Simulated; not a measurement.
# SiHCl+ (doublet): the correlation ladder, cc-pVDZ

How much of the correlation energy of SiHCl+ (doublet) does each wave-function method recover here?

Computed with an electronic-structure code, Gaussian basis. Level: cc-pVDZ, core rule «outside noble gas», up to 10 orbitals frozen.

Plan: UHF; CCSD(T) on ROHF; CCSD(T) on UHF; BCCD(T) on ROHF; CISD; CCSDT(Q) on ROHF; CCSDT(Q) on UHF; CCSDTQ on ROHF; CCSDTQ on UHF; CASSCF and MRCISD+Q, 11 electrons in 9 orbitals; CASSCF and NEVPT2, 11 electrons in 9 orbitals.

8 further runs of the same task are left out: 2 for a known fault of the program, 6 set aside as unsound or not needed.

**1. The system**

The geometry is a PBE0/def2-TZVP stationary point (not a proven minimum) of the parent state, kept for this charge and spin.

3 atoms, charge 1, spin multiplicity 2.

Atoms are counted from 1 here; the program's logs count them from 0.

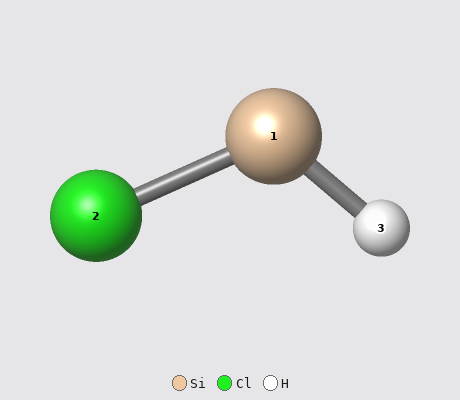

The structure; silicon light orange, chlorine green, hydrogen white; atoms are numbered from 1 in the order of the file.

As a file:

```xyz
3

Si    0.0000   -0.0971    1.1106
Cl    0.0000    0.0428   -0.9322
H     0.0000    1.2019    1.8432
```

In the tables R marks a restricted open-shell determinant and U an unrestricted one; 'valence' is the active space of 11 electrons in 9 orbitals; energies count from the table's Hartree-Fock row.

**2. UHF**

Contents of in.yaml:

```yaml
crystal:
  periodic: [false, false, false]
  atoms:
    - {symbol: Si, position_ang: [0.000000, -0.097122, 1.110575]}
    - {symbol: Cl, position_ang: [0.000000, 0.042769, -0.932187]}
    - {symbol: H, position_ang: [0.000000, 1.201899, 1.843159]}
basis:
  gaussian: {orbitals: cc-pVDZ}
total_charge: 1
magnetization: {spin_polarized: true, initial_magnetization: 1}
hamiltonian: {xc: hf}
output: {orbitals: {seedname: orbitals}}
```

The run is started by

```sh
> dft run in.yaml --threads 1 --pin off --events-out ev --progress --plain --max-ram 4096MiB --backend cpu
```

Standard output:

```text
Functional definition: HF
  name "HF"
  cite "Fock, Z. Phys. 61, 126 (1930) doi:10.1007/BF01340294"
  parent pbe
  exchange = exact_x
  correlation = 0
422 factors; integrals over basis functions are off by at most 1.1e-3 eV
mean field evaluation 1: about -20370.6056 eV, gradient 1.8e1 eV
mean field evaluation 2: about -20370.6087 eV, gradient 1.8e1 eV
mean field evaluation 4: about -20373.2347 eV, gradient 1.8e0 eV
mean field evaluation 8: about -20373.3068 eV, gradient 4.1e-3 eV
mean field -20373.30679243 eV, -748.7052150986 hartree, gradient 2.1e-5 eV, S^2 0.762264; 0 other end points of the search recorded, 0 dependent functions left out
reference -20373.30679243 eV, -748.7052150986 hartree; 16, 15 occupied and 25, 26 virtual orbitals, 422 factors
Total energy: -20373.30679243 eV, -748.7052150986 hartree
```

Wall time 0.39 s (1 thread of AMD EPYC 7R13, shared host).

From the report: ⟨S²⟩ of the determinant 0.762 (pure doublet: 0.75).

**3. CCSD(T) on ROHF**

in.yaml: that of step 2 with these lines changed.

```diff
@@ -9,4 +9,4 @@
 total_charge: 1
-magnetization: {spin_polarized: true, initial_magnetization: 1}
-hamiltonian: {xc: hf}
-output: {orbitals: {seedname: orbitals}}
+magnetization: {spin_polarized: false, initial_magnetization: 1}
+correlation: {method: ccsd_t, electrons: outside_noble_gas}
+output: {forces: true}
```

Same command.

Standard output, cut to the lines that bear on the results:

```text
Functional definition: HF
  name "HF"
  cite "Fock, Z. Phys. 61, 126 (1930) doi:10.1007/BF01340294"
  parent pbe
[...]
422 factors; integrals over basis functions are off by at most 1.1e-3 eV
[...]
mean field -20373.23004562 eV, -748.7023947052 hartree, gradient 2.6e-6 eV, S^2 0.750000; 1 other end points of the search recorded, 0 dependent functions left out
determinant -20373.23004562 eV, -748.7023947052 hartree, with singles and doubles -20379.31006232 eV, -748.9258311979 hartree
determinant -20370.19509552 eV, -748.5908623464 hartree, with singles and doubles -20376.70019990 eV, -748.8299205230 hartree
10 core orbitals not correlated: weight in the atoms' cores, before any rotation towards them, 1.000 or more for the frozen orbitals, at most 0.000 for the correlated occupied ones
reference -20373.23004562 eV, -748.7023947052 hartree; 6, 5 occupied and 25, 26 virtual orbitals, 422 factors
second order -5.31863646 eV of doubles, -0.03780277 eV of singles
cycle   1  -6.08078984 eV  change   -7.7e-4 eV  update   1.7e-3
[...]
cycle  10  -6.08183959 eV  change    9.1e-8 eV  update   7.2e-7
perturbative correction -0.18914280 eV, -0.0069508696 hartree
[...]
Total energy: -20379.50102800 eV, -748.9328490572 hartree
Atom 0 at     0.000000    -0.097122     1.110575 Å, force     0.000000    -0.186063    -1.380729 eV/Å
Atom 1 at     0.000000     0.042769    -0.932187 Å, force    -0.000000    -0.103480     1.182000 eV/Å
Atom 2 at     0.000000     1.201899     1.843159 Å, force    -0.000000     0.289544     0.198729 eV/Å
Dipole moment:    -0.000000     0.002024     0.866815 e Å
```

Run time: 2.1 s. Hardware: 1 thread of AMD EPYC 7R13, shared host.

From the report: correlation -6.2710 eV; T1 0.031; largest double amplitude 0.04.

**4. CCSD(T) on UHF**

in.yaml: that of step 3 with these lines changed.

```diff
@@ -9,3 +9,3 @@
 total_charge: 1
-magnetization: {spin_polarized: false, initial_magnetization: 1}
+magnetization: {spin_polarized: true, initial_magnetization: 1}
 correlation: {method: ccsd_t, electrons: outside_noble_gas}
```

Launched as before.

Standard output, cut to the lines that bear on the results:

```text
Functional definition: HF
  name "HF"
  cite "Fock, Z. Phys. 61, 126 (1930) doi:10.1007/BF01340294"
  parent pbe
[...]
422 factors; integrals over basis functions are off by at most 1.1e-3 eV
[...]
mean field -20373.30679243 eV, -748.7052150986 hartree, gradient 4.0e-6 eV, S^2 0.762264; 1 other end points of the search recorded, 0 dependent functions left out
determinant -20373.30679243 eV, -748.7052150986 hartree, with singles and doubles -20379.31293478 eV, -748.9259367589 hartree
determinant -20370.45696227 eV, -748.6004857719 hartree, with singles and doubles -20376.69167392 eV, -748.8296071988 hartree
10 core orbitals not correlated: weight in the atoms' cores, before any rotation towards them, 1.000 or more for the frozen orbitals, at most 0.000 for the correlated occupied ones
reference -20373.30679243 eV, -748.7052150986 hartree; 6, 5 occupied and 25, 26 virtual orbitals, 422 factors
second order -5.29610722 eV of doubles, -0.00000000 eV of singles
cycle   1  -6.00667580 eV  change   -5.3e-4 eV  update   1.5e-3
[...]
cycle   9  -6.00748487 eV  change    7.1e-7 eV  update   1.3e-6
perturbative correction -0.18690415 eV, -0.0068686007 hartree
[...]
Total energy: -20379.50118145 eV, -748.9328546964 hartree
Atom 0 at     0.000000    -0.097122     1.110575 Å, force     0.000000    -0.186929    -1.383963 eV/Å
Atom 1 at     0.000000     0.042769    -0.932187 Å, force    -0.000000    -0.104030     1.183762 eV/Å
Atom 2 at     0.000000     1.201899     1.843159 Å, force    -0.000000     0.290959     0.200200 eV/Å
Dipole moment:     0.000000     0.001865     0.867429 e Å
```

Run time: 2.2 s. Hardware: 1 thread of AMD EPYC 7R13, shared host.

From the report: ⟨S²⟩ of the determinant 0.762 (pure doublet: 0.75); correlation -6.1944 eV; T1 0.025; largest double amplitude 0.04.

**5. BCCD(T) on ROHF**

in.yaml: that of step 4 with these lines changed.

```diff
@@ -9,4 +9,3 @@
 total_charge: 1
-magnetization: {spin_polarized: true, initial_magnetization: 1}
-correlation: {method: ccsd_t, electrons: outside_noble_gas}
-output: {forces: true}
+magnetization: {spin_polarized: false, initial_magnetization: 1}
+correlation: {method: bccd_t, electrons: outside_noble_gas}
```

Launched as before.

Standard output, cut to the lines that bear on the results:

```text
Functional definition: HF
  name "HF"
  cite "Fock, Z. Phys. 61, 126 (1930) doi:10.1007/BF01340294"
  parent pbe
[...]
422 factors; integrals over basis functions are off by at most 1.1e-3 eV
[...]
mean field -20373.23004562 eV, -748.7023947052 hartree, gradient 2.6e-6 eV, S^2 0.750000; 1 other end points of the search recorded, 0 dependent functions left out
determinant -20373.23004562 eV, -748.7023947052 hartree, with singles and doubles -20379.31006232 eV, -748.9258311979 hartree
determinant -20370.19509552 eV, -748.5908623464 hartree, with singles and doubles -20376.70019990 eV, -748.8299205230 hartree
10 core orbitals not correlated: weight in the atoms' cores, before any rotation towards them, 1.000 or more for the frozen orbitals, at most 0.000 for the correlated occupied ones
reference -20373.23004562 eV, -748.7023947052 hartree; 6, 5 occupied and 25, 26 virtual orbitals, 422 factors
second order -5.31863646 eV of doubles, -0.03780277 eV of singles
cycle   1  -6.06619163 eV  change    1.4e-2 eV  update   1.5e-2
[...]
cycle  10  -6.06484952 eV  change    2.9e-6 eV  update   8.3e-6
perturbative correction -0.20636833 eV, -0.0075838963 hartree
Total energy: -20379.50126348 eV, -748.9328577106 hartree
```

Wall time 1.5 s (1 thread of AMD EPYC 7R13, shared host).

From the report: correlation -6.2712 eV; largest double amplitude 0.04.

**6. CISD**

in.yaml: that of step 5 with these lines changed.

```diff
@@ -10,2 +10,2 @@
 magnetization: {spin_polarized: false, initial_magnetization: 1}
-correlation: {method: bccd_t, electrons: outside_noble_gas}
+correlation: {active_space: {ras: {orbitals: [5, 1, 25], electrons: 11, max_holes: 2, max_particles: 2}, fixed_orbitals: true}}
```

Same command.

Standard output:

```text
Functional definition: HF
  name "HF"
  cite "Fock, Z. Phys. 61, 126 (1930) doi:10.1007/BF01340294"
  parent pbe
  exchange = exact_x
  correlation = 0
422 factors; integrals over basis functions are off by at most 1.1e-3 eV
mean field evaluation 1: about -20370.5807 eV, gradient 2.5e1 eV
mean field evaluation 2: about -20370.5838 eV, gradient 2.5e1 eV
mean field evaluation 4: about -20373.1256 eV, gradient 2.5e0 eV
mean field evaluation 8: about -20373.2300 eV, gradient 1.8e-3 eV
mean field -20373.23004562 eV, -748.7023947052 hartree, gradient 2.6e-6 eV, S^2 0.750000; 0 other end points of the search recorded, 0 dependent functions left out
reference -20373.23004562 eV, -748.7023947052 hartree; 16, 15 occupied and 25, 26 virtual orbitals, 422 factors
state -20378.87189297 eV, -748.9097287711 hartree
Total energy: -20378.87189297 eV, -748.9097287711 hartree
```

It took 1.2 s on 1 thread of AMD EPYC 7R13, shared host.

From the report: 21,528 determinants.

**7. CCSDT(Q) on ROHF**

in.yaml: that of step 6 with these lines changed.

```diff
@@ -10,2 +10,2 @@
 magnetization: {spin_polarized: false, initial_magnetization: 1}
-correlation: {active_space: {ras: {orbitals: [5, 1, 25], electrons: 11, max_holes: 2, max_particles: 2}, fixed_orbitals: true}}
+correlation: {method: ccsdt_q, electrons: outside_noble_gas}
```

Same command.

Standard output, cut to the lines that bear on the results:

```text
Functional definition: HF
  name "HF"
  cite "Fock, Z. Phys. 61, 126 (1930) doi:10.1007/BF01340294"
  parent pbe
[...]
776 factors; integrals over basis functions are off by at most 1.6e-7 eV
[...]
mean field -20373.23012205 eV, -748.7023975141 hartree, gradient 2.7e-6 eV, S^2 0.750000; 1 other end points of the search recorded, 0 dependent functions left out
[...]
determinant -20373.23012205 eV, -748.7023975141 hartree, with singles and doubles -20379.31014310 eV, -748.9258341662 hartree
determinant -20370.19518125 eV, -748.5908654966 hartree, with singles and doubles -20376.70028763 eV, -748.8299237470 hartree
10 core orbitals not correlated: weight in the atoms' cores, before any rotation towards them, 1.000 or more for the frozen orbitals, at most 0.000 for the correlated occupied ones
reference -20373.23012205 eV, -748.7023975141 hartree; 6, 5 occupied and 25, 26 virtual orbitals, 776 factors
second order -5.31865821 eV of doubles, -0.03780295 eV of singles
cycle   1  -5.80902783 eV  change   -4.5e-1 eV  update   8.7e-2
[...]
cycle  18  -6.30063039 eV  change    1.6e-7 eV  update   9.2e-7
perturbative correction -0.01206350 eV, -0.0004433255 hartree
Total energy: -20379.54281594 eV, -748.9343847356 hartree
```

Wall time 15 s (1 thread of AMD EPYC 7R13, shared host); peak memory 0.35 GiB.

From the report: correlation -6.3127 eV; T1 0.033; largest double amplitude 0.05.

**8. CCSDT(Q) on UHF**

in.yaml: that of step 7 with these lines changed.

```diff
@@ -9,3 +9,3 @@
 total_charge: 1
-magnetization: {spin_polarized: false, initial_magnetization: 1}
+magnetization: {spin_polarized: true, initial_magnetization: 1}
 correlation: {method: ccsdt_q, electrons: outside_noble_gas}
```

Launched as before.

Standard output, cut to the lines that bear on the results:

```text
Functional definition: HF
  name "HF"
  cite "Fock, Z. Phys. 61, 126 (1930) doi:10.1007/BF01340294"
  parent pbe
[...]
776 factors; integrals over basis functions are off by at most 1.6e-7 eV
[...]
mean field -20373.30686927 eV, -748.7052179223 hartree, gradient 4.0e-6 eV, S^2 0.762264; 1 other end points of the search recorded, 0 dependent functions left out
determinant -20373.30686927 eV, -748.7052179223 hartree, with singles and doubles -20379.31301535 eV, -748.9259397197 hartree
determinant -20370.45705044 eV, -748.6004890119 hartree, with singles and doubles -20376.69176090 eV, -748.8296103952 hartree
10 core orbitals not correlated: weight in the atoms' cores, before any rotation towards them, 1.000 or more for the frozen orbitals, at most 0.000 for the correlated occupied ones
reference -20373.30686927 eV, -748.7052179223 hartree; 6, 5 occupied and 25, 26 virtual orbitals, 776 factors
second order -5.29612818 eV of doubles, -0.00000000 eV of singles
cycle   1  -5.74545063 eV  change   -4.5e-1 eV  update   8.6e-2
[...]
cycle  18  -6.22414007 eV  change   -1.6e-8 eV  update   8.4e-7
perturbative correction -0.01637421 eV, -0.0006017412 hartree
Total energy: -20379.54738355 eV, -748.9345525922 hartree
```

Wall time 13 s (1 thread of AMD EPYC 7R13, shared host); peak memory 0.29 GiB.

From the report: ⟨S²⟩ of the determinant 0.762 (pure doublet: 0.75); correlation -6.2405 eV; T1 0.027; largest double amplitude 0.05.

(Continued in part 2 of 2.)
